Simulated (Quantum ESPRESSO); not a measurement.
# Neighbours in GaN, shell by shell

GaN, hexagonal, space group P6₃mc (No. 186), a = 3.215 Å and c = 5.238 Å. This is the relaxed structure, by PBE in Quantum ESPRESSO.

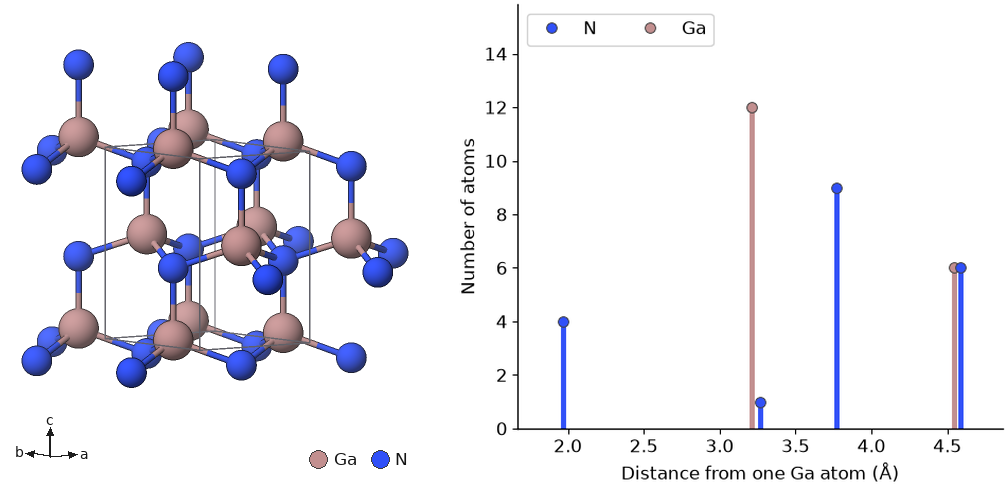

Counting outward from one Ga, the atoms come in shells: 4 N at 1.97 Å, 12 Ga at 3.21 Å, 1 N at 3.27 Å and 9 N at 3.77 Å. A pair distribution function has its peaks at these distances, each broadened by the atoms' motion. The nearest other Ga atoms lie 3.21 Å away, 1.63 times as far as the first shell.

```
distance (Å)  element  atoms
       1.968        N      4
       3.213       Ga     12
       3.265        N      1
       3.771        N      9
       4.544       Ga      6
       4.583        N      6
```

Cost of the run (Quantum ESPRESSO's pw.x, cell relaxation, PBE, GaN, 4 atoms, k-mesh 9×9×4, cutoff 612.3 eV): 19 s of wall time on 8 MPI ranks of Arm Neoverse V2, shared host.

[This study's Quantum ESPRESSO runs used version 7.5.]
